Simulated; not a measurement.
# Sharvin conductance of Au (Fm-3m), part 2 of 2

Wanted: the ballistic conductance of Au (Fm-3m) along low-index directions, as a figure of merit for narrow wires.

unnamed code; plane-wave DFT, PBE, JTH PAW files; ballistic transport by layer matching (Landauer), zero bias.

So far, lead conductance per cell (G₀): step 3 (current along the normal of (100)) 0.949.

**4. Current along the normal of (110)**

The cell is set up so that its first two vectors span the (110) plane. A perfect crystal passes every channel, so the count of right-moving states at the Fermi level is the result.

This run holds the same structure in another cell (b 2.878 → 4.070 Å, c 4.070 → 2.878 Å).

input.yaml

```yaml
crystal:
  lattice:
    - [2.8779245994, 0.0, 0.0]
    - [0.0, 4.07, 0.0]
    - [0.0, 0.0, 2.8779245994]
  atoms:
    - { symbol: Au, position: [0.0, 0.0, 0.0] }
    - { symbol: Au, position: [0.5, 0.5, 0.5] }
hamiltonian:
  xc: pbe
  pseudopotentials: { kind: paw, source: jth }
scf:
  occupations: { method: fermi_dirac, width: 0.1 }
kpoints:
  mp_grid: { grid: [14, 10, 14] }
output:
  transmission:
    leads: [[0, 0]]
    kmesh: [28, 20]
    e_range: [-0.27, 0.27]
    de: 0.036
```

Launch:

```console
dft run input.yaml --threads 2 --pin off --max-ram 4096MiB --backend cpu --events-out ev --progress --plain --runs-dir out
```

Numbers of over 12 decimals in the logs are rounded to 6 here.

Output:

```text
[...]
Crystal: 2 atoms, lattice volume = 33.710 Å³
Basis set: ecut = 750 eV, 1539 PW (Γ)
Bands: 15, of which v1, the nominal top of the filled ones, is band 11 counted from 1 (10 counted from 0)
Symmetry: 32 space group operations
[...]
k-points: 216 of 1960
[...]
SCF iter   1: F=—  HF=-21092.763079 eV  |F-HF|=—  |Δ(HF+E_count)|=         —  Δρ=6.04e-2  dr2=1.37e0  ethr=3.10e-3  ⟨swp⟩=8.7  Hψ=27524  notcnv=0
[...]
SCF iter   7: F=-21092.260154 eV  HF=-21092.260154 eV  |F-HF|=3.27e-11  |Δ(HF+E_count)|=   3.22e-9  Δρ=1.05e-6  dr2=1.38e-10  ethr=4.55e-10  ⟨swp⟩=5.8  Hψ=15964  notcnv=0
SCF 1 converged in 7 iterations: F = -21092.260154 eV  dr2 = 1.38e-10
[...]
transmission: 85 of 825 steps passed
transmission: 165 of 825 steps passed
[...]
transmission: 825 of 825 steps passed
SCF converged after 7 iterations
Free energy (F): -21092.260154 eV
[...]
Internal energy: -21092.242347 eV  (E = F + TS)
E sigma→0 (E₀):  -21092.251251 eV
Entropy (-TS):   -0.017807 eV (-8.903 meV/atom)
Fermi energy:    16.366543 eV
[...]
--- Band table (eV; the first three rows and the last of 216) ---
  k-point 0: bands = [... 7 lower, 13.1331, 14.3109, 14.6844, 14.6844, 17.3474, 22.1991, 26.5478, 26.5478]
  k-point 1: bands = [... 7 lower, 13.1374, 14.2156, 14.2905, 14.6457, 17.8624, 22.0703, 26.0497, 26.7854]
  k-point 2: bands = [... 7 lower, 13.1742, 13.5408, 13.9591, 14.5313, 18.9744, 21.6408, 25.0280, 27.4667]
  k-point 215: bands = [... 7 lower, 12.9810, 14.6881, 14.6881, 21.1682, 21.1682, 22.7071, 22.7071, 22.7071]
--- Transmission ---
  basis      : 187 plane waves across, 5 finite elements along
  points     : 165, standing for a mesh of 28 x 20
[...]
crystal 0  : Au2, at the sites [0, 0], period 2.8779 Å: whole cells are its period
[...]
filled         : 4.4 meV under the level at which it is neutral
    channels       : 1.398214e0 a spin
[...]
slowest decay  : 0.0774 /Å at (0.0714, 0.4500)
```

Wall time 4.6 min (2 threads of Intel Xeon Platinum 8488C (Sapphire Rapids), shared host); peak memory 0.51 GiB; 9 min of CPU time.

This step gave:

- cell area: 11.71 Å²
- ballistic conductance of the lead: 9.20e14 S/m²
- estimated errors of the lead's conductance: 0, 3.7, 0.1 % (band edges, k-mesh, distance from neutral)
- lead conductance per cell: 1.391 G₀

Per spin. The open channels, zone mean, lead by energy, zero at the Fermi level:

| energy (eV) | open channels, zone mean, lead |
| --- | --- |
| -0.270 | 1.36 |
| -0.234 | 1.37 |
| -0.198 | 1.37 |
| -0.162 | 1.38 |
| -0.126 | 1.39 |
| -0.090 | 1.38 |
| -0.054 | 1.38 |
| -0.018 | 1.38 |
| 0.018 | 1.40 |
| 0.054 | 1.41 |
| 0.090 | 1.41 |
| 0.126 | 1.41 |
| 0.162 | 1.40 |
| 0.198 | 1.41 |
| 0.234 | 1.40 |
| 0.270 | 1.43 |

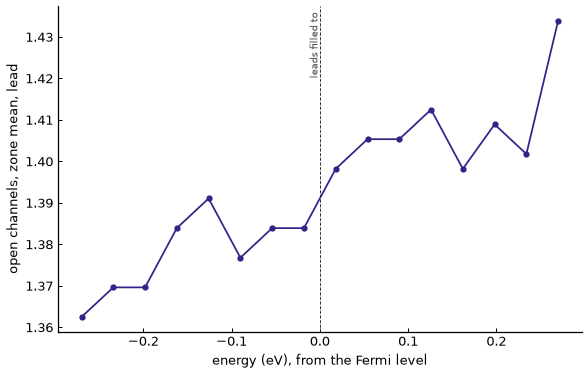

Open channels, zone mean, lead against energy.

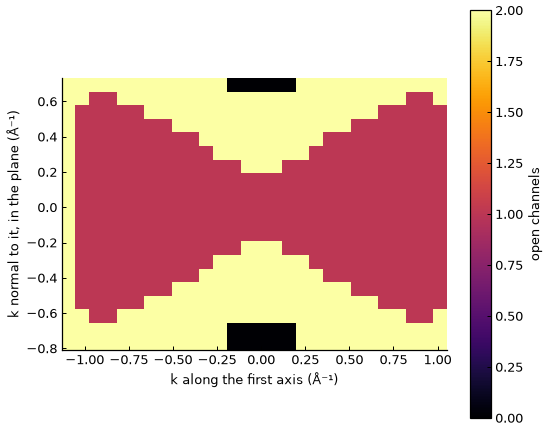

Open channels over k1 and k2. At -0.0180 eV from the Fermi level (the log's summary may quote the solved energy on the other side of it).

K parallel (0, 0); listed up to 1.5 Å⁻¹. The Im kz of the slowest decaying states by energy, zero at the Fermi level:

| energy (eV) | decay 1 (Å⁻¹) | decay 2 (Å⁻¹) | decay 3 (Å⁻¹) | decay 4 (Å⁻¹) |
| --- | --- | --- | --- | --- |
| -0.270 | 0.173 | 0.535 | 0.556 | 0.832 |
| -0.234 | 0.172 | 0.538 | 0.556 | 0.834 |
| -0.198 | 0.171 | 0.541 | 0.557 | 0.836 |
| -0.162 | 0.170 | 0.544 | 0.557 | 0.838 |
| -0.126 | 0.169 | 0.547 | 0.558 | 0.840 |
| -0.090 | 0.168 | 0.550 | 0.558 | 0.842 |
| -0.054 | 0.167 | 0.553 | 0.559 | 0.844 |
| -0.018 | 0.166 | 0.556 | 0.559 | 0.846 |
| 0.018 | 0.164 | 0.559 | 0.559 | 0.848 |
| 0.054 | 0.163 | 0.560 | 0.561 | 0.850 |
| 0.090 | 0.161 | 0.560 | 0.564 | 0.852 |
| 0.126 | 0.159 | 0.561 | 0.567 | 0.854 |
| 0.162 | 0.157 | 0.561 | 0.569 | 0.856 |
| 0.198 | 0.155 | 0.561 | 0.571 | 0.858 |
| 0.234 | 0.152 | 0.562 | 0.574 | 0.860 |
| 0.270 | 0.150 | 0.562 | 0.576 | 0.861 |

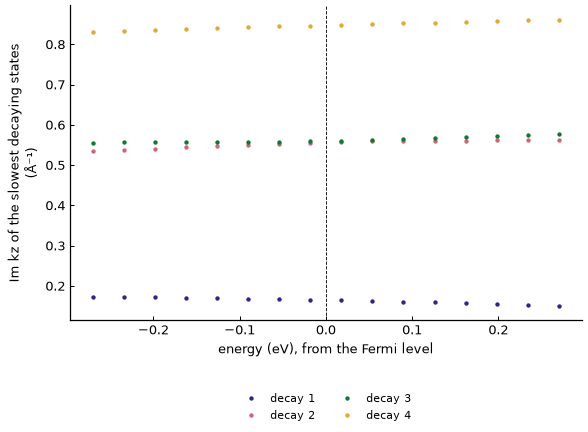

Im kz of the slowest decaying states against energy.

The ballistic conductance of the lead is 9.2e14 S/m², 3.7 % over the 8.9e14 S/m² of the last finished run, within the error estimates, leads' steps apart, of 3.5 and 3.7 %.

**5. Current along the normal of (111)**

System of this step: Au. The structure is cubic, space group Fm-3m (No. 225). The conventional cell has a = 4.070 Å, b = 4.070 Å, c = 4.070 Å, α = 90.00°, β = 90.00°, γ = 90.00°. Nearest to Au lie 12 Au at 2.88 Å. built on the (1 1 1) plane.

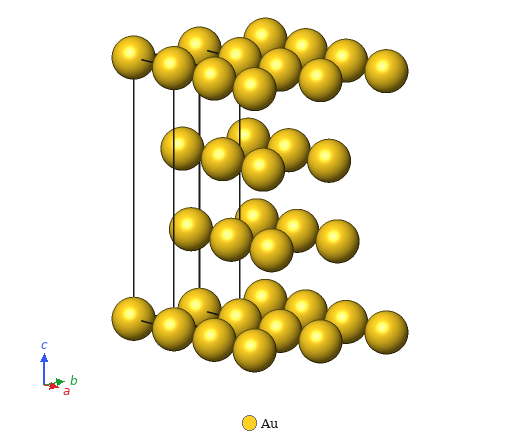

The cell of this step (gold yellow). 3×2×1 cells are drawn. Some periodic images of atoms are drawn too.

input.yaml, the sections that differ from step 4:

```yaml
crystal:
  lattice:
    - [2.8779245994, 0.0, 0.0]
    - [-1.4389622997, 2.4923558133, 0.0]
    - [0.0, 0.0, 7.0494467868]
  atoms:
    - { symbol: Au, position: [0.0, 0.0, 0.0] }
    - { symbol: Au, position: [0.3333333333, 0.6666666667, 0.3333333333] }
    - { symbol: Au, position: [0.6666666667, 0.3333333333, 0.6666666667] }
kpoints:
  mp_grid: { grid: [16, 16, 6] }
output:
  transmission:
    leads: [[0, 0]]
    kmesh: [34, 34]
    e_range: [-0.27, 0.27]
    de: 0.036
# hamiltonian, scf: as in step 4
```

Output:

```text
[...]
Crystal: 3 atoms, lattice volume = 50.564 Å³
Basis set: ecut = 750 eV, 2287 PW (Γ)
Bands: 21, of which v1, the nominal top of the filled ones, is band 17 counted from 1 (16 counted from 0)
Symmetry: 36 space group operations
[...]
k-points: 162 of 1536
[...]
SCF iter   1: F=—  HF=-31639.147106 eV  |F-HF|=—  |Δ(HF+E_count)|=         —  Δρ=6.07e-2  dr2=2.08e0  ethr=3.10e-3  ⟨swp⟩=7.8  Hψ=24487  notcnv=0
[...]
SCF iter   8: F=-31638.391138 eV  HF=-31638.391138 eV  |F-HF|=2.61e-9  |Δ(HF+E_count)|=   1.19e-7  Δρ=7.70e-6  dr2=1.56e-8  ethr=3.03e-10  ⟨swp⟩=6.2  Hψ=14167  notcnv=0
SCF 1 converged in 8 iterations: F = -31638.391138 eV  dr2 = 1.56e-8
[...]
transmission: 144 of 1368 steps passed
transmission: 276 of 1368 steps passed
[...]
transmission: 1368 of 1368 steps passed
SCF converged after 8 iterations
Free energy (F): -31638.391138 eV
[...]
Internal energy: -31638.363077 eV  (E = F + TS)
E sigma→0 (E₀):  -31638.377107 eV
Entropy (-TS):   -0.028061 eV (-9.354 meV/atom)
Fermi energy:    16.346500 eV
[...]
--- Band table (eV; the first three rows and the last of 162) ---
  k-point 0: bands = [... 13 lower, 13.1322, 13.7561, 13.7561, 13.7561, 13.7561, 24.3092, 24.3092, 31.5275]
  k-point 1: bands = [... 13 lower, 13.4181, 13.4389, 13.4389, 14.0594, 14.0594, 22.1708, 26.5487, 31.2757]
  k-point 2: bands = [... 13 lower, 13.1921, 13.1921, 14.2762, 14.2762, 14.6494, 20.3422, 28.7676, 30.9633]
  k-point 161: bands = [... 13 lower, 14.2277, 14.3804, 19.0997, 19.0997, 20.0094, 20.6958, 20.6958, 21.2439]
--- Transmission ---
  basis      : 109 plane waves across, 12 finite elements along
  points     : 114, standing for a mesh of 34 x 34
[...]
crystal 0  : Au3, at the sites [0, 0], period 7.0494 Å: whole cells are its period
[...]
filled         : 27.5 meV under the level at which it is neutral
    channels       : 7.811419e-1 a spin
[...]
slowest decay  : 0.0399 /Å at (0.0588, 0.0294)
```

It took 2 min on 2 threads; peak memory 0.56 GiB; 3.9 min of CPU time.

Numbers from this step:

| Quantity | Value |
| --- | --- |
| free energy | -31638.3911 eV |
| energy at zero smearing | -31638.3771 eV |
| Fermi energy | 16.35 eV |
| cell area | 7.173 Å² |
| ballistic conductance of the lead | 8.46e14 S/m² |
| estimated errors of the lead's conductance | 0, 3.3, 0 % (band edges, k-mesh, distance from neutral) |
| lead conductance per cell | 0.7832 G₀ |

Per spin. The open channels, zone mean, lead by energy, zero at the Fermi level:

| energy (eV) | open channels, zone mean, lead |
| --- | --- |
| -0.270 | 0.781 |
| -0.234 | 0.781 |
| -0.198 | 0.781 |
| -0.162 | 0.781 |
| -0.126 | 0.792 |
| -0.090 | 0.792 |
| -0.054 | 0.792 |
| -0.018 | 0.781 |
| 0.018 | 0.781 |
| 0.054 | 0.781 |
| 0.090 | 0.792 |
| 0.126 | 0.792 |
| 0.162 | 0.812 |
| 0.198 | 0.833 |
| 0.234 | 0.833 |
| 0.270 | 0.833 |

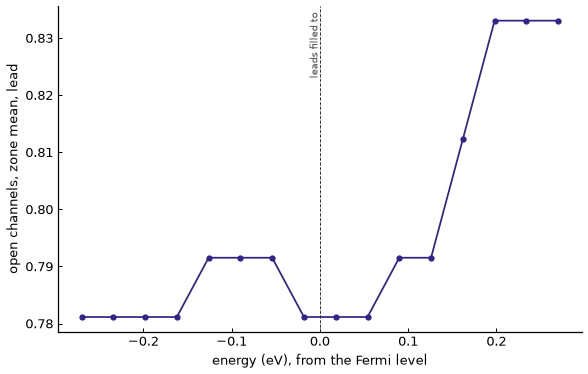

Open channels, zone mean, lead against energy.

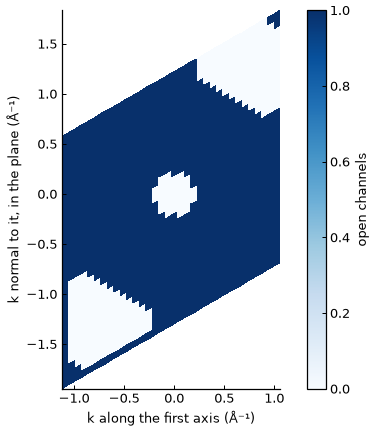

Open channels over k1 and k2. At -0.0180 eV from the Fermi level (the log's summary may quote the solved energy on the other side of it).

K parallel (0, 0); listed up to 1.5 Å⁻¹. The Im kz of the slowest decaying states by energy, zero at the Fermi level:

| energy (eV) | decay 1 (Å⁻¹) | decay 2 (Å⁻¹) | decay 3 (Å⁻¹) | decay 4 (Å⁻¹) |
| --- | --- | --- | --- | --- |
| -0.270 | 0.124 | 0.576 | 0.888 | 0.950 |
| -0.234 | 0.126 | 0.581 | 0.889 | 0.952 |
| -0.198 | 0.128 | 0.585 | 0.890 | 0.955 |
| -0.162 | 0.130 | 0.589 | 0.891 | 0.958 |
| -0.126 | 0.132 | 0.593 | 0.892 | 0.960 |
| -0.090 | 0.133 | 0.597 | 0.893 | 0.962 |
| -0.054 | 0.135 | 0.601 | 0.894 | 0.965 |
| -0.018 | 0.137 | 0.604 | 0.895 | 0.967 |
| 0.018 | 0.138 | 0.608 | 0.896 | 0.970 |
| 0.054 | 0.140 | 0.612 | 0.897 | 0.972 |
| 0.090 | 0.141 | 0.615 | 0.898 | 0.974 |
| 0.126 | 0.142 | 0.619 | 0.899 | 0.976 |
| 0.162 | 0.143 | 0.622 | 0.900 | 0.978 |
| 0.198 | 0.144 | 0.625 | 0.901 | 0.981 |
| 0.234 | 0.146 | 0.629 | 0.901 | 0.983 |
| 0.270 | 0.147 | 0.632 | 0.902 | 0.985 |

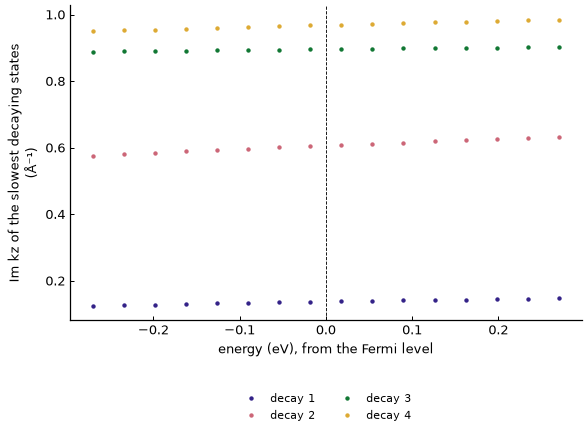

Im kz of the slowest decaying states against energy.

The ballistic conductance of the lead is 8.5e14 S/m², 8.1 % under the 9.2e14 S/m² of the last finished run.

**6. Figures of merit**

This step: plane-wave DFT, PBE, JTH PAW files; ballistic transport by layer matching (Landauer), zero bias; Drude sums at 300 K from the states by energy.

Numbers from this step:

```
neutral level                                   : -0.05922 eV from the run's Fermi level
DOS at the Fermi level                          : 0.2785 states/eV a cell
DOS at the Fermi level per atom                 : 0.2785 states/eV an atom
plasma energies                                 : 9.018, 9.018, 9.018 eV
r.m.s. Fermi speed                              : 1372368 m/s
resistivity × relaxation time, principal values : 6.02e-22, 6.02e-22, 6.02e-22 Ω m s
resistivity × relaxation time                   : 6.02e-22 Ω m s
```

Conductivity over relaxation time, 300 K, Cartesian axes of the cell (S/(m s)):

```
1662099999999999868928                      0                      0
                     0 1662099999999999868928                      0
                     0                      0 1662099999999999868928
```

Density of states, thermal kernel of 300 K against energy, zero at the neutral level; read off at these points:

| energy (eV) | density of states, thermal kernel of 300 K (states/eV a cell) |
| --- | --- |
| -1.40 | 0.279 |
| -1.20 | 0.278 |
| -1.00 | 0.281 |
| -0.95 | 0.282 |
| -0.80 | 0.281 |
| -0.60 | 0.281 |
| -0.40 | 0.280 |
| -0.20 | 0.280 |
| 0.00 | 0.279 |
| 0.20 | 0.277 |
| 0.40 | 0.276 |
| 0.60 | 0.275 |
| 0.80 | 0.274 |
| 1.00 | 0.277 |
| 1.20 | 0.273 |
| 1.40 | 0.269 |

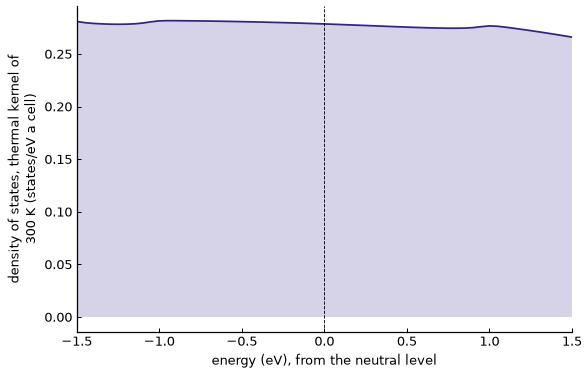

Density of states, thermal kernel of 300 K, plotted against energy.

The squared plasma energy, xx = yy = zz by chemical potential, zero at the neutral level:

| chemical potential (eV) | squared plasma energy, xx = yy = zz (eV²) |
| --- | --- |
| -1.4 | 49.9 |
| -1.2 | 55.1 |
| -1.0 | 60.3 |
| -0.8 | 65.2 |
| -0.6 | 69.7 |
| -0.4 | 73.9 |
| -0.2 | 77.8 |
| 0.0 | 81.3 |
| 0.2 | 84.6 |
| 0.4 | 87.6 |
| 0.6 | 90.2 |
| 0.8 | 92.5 |
| 1.0 | 94.4 |
| 1.2 | 95.9 |
| 1.4 | 96.8 |

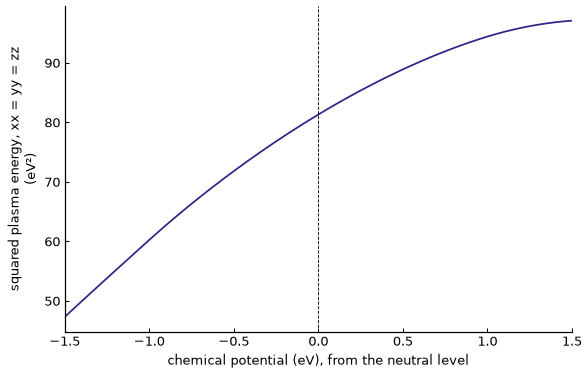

Squared plasma energy, xx = yy = zz against chemical potential.

The last column is rho x lambda for a spherical Fermi surface alone. Sharvin, by row:

| run | G per area (S/m²) | 0.75 / (G per area) (Ω m²) |
| --- | --- | --- |
| hkl100 | 8.88e14 | 8.45e-16 |
| hkl110 | 9.20e14 | 8.15e-16 |
| hkl111 | 8.46e14 | 8.87e-16 |

**7. Results**

```
Sharvin conductance along the normal of (100) : 8.9e14 S/m²
Sharvin conductance along the normal of (110) : 9.2e14 S/m²
Sharvin conductance along the normal of (111) : 8.5e14 S/m²
DOS at the Fermi level per atom               : 0.279 states/eV an atom
r.m.s. Fermi speed                            : 1.4e6 m/s
resistivity × relaxation time                 : 6.0e-22 Ω m s
```

**Reading.** Au (Fm-3m) conducts ballistically at 0.85 to 0.92×10¹⁵ S/m², near copper's free-electron value, G0 k_F²/4π = 1.14×10¹⁵ S/m² for k_F = 1.36 Å⁻¹. The mean over these directions is 0.88×10¹⁵ S/m²; for a spherical Fermi surface 3/(4 G/A) would give ρλ = 8.5×10⁻¹⁶ Ω m², and narrow wires want a small ρλ. The best direction conducts 8.8 % more than the worst, well beyond the error estimate of up to 3.7 % for each. With the measured resistivity, 2.271 µΩ cm at 300 K (CRC Handbook of Chemistry and Physics, 84th ed., 2003, Electrical Resistivity of Pure Metals), ρτ gives a relaxation time of 26 fs and a mean free path near 36 nm. A ballistic conductance counts channels; it says nothing of how often electrons scatter. Spin-orbit coupling is left out, which matters for Au. 1 further run is left out: refused by the program, or repeats without effect or without named leads.

[Logs are printed without paths, hosts, clocks, repeated set-up lines and the standing remarks that a program may print on its own settings, such as how far it seeks lower states.]

[Hosts, paths, dates, database ids (printed as entryN), source tags and the programs' standing remarks are cut or masked in the printed files.]
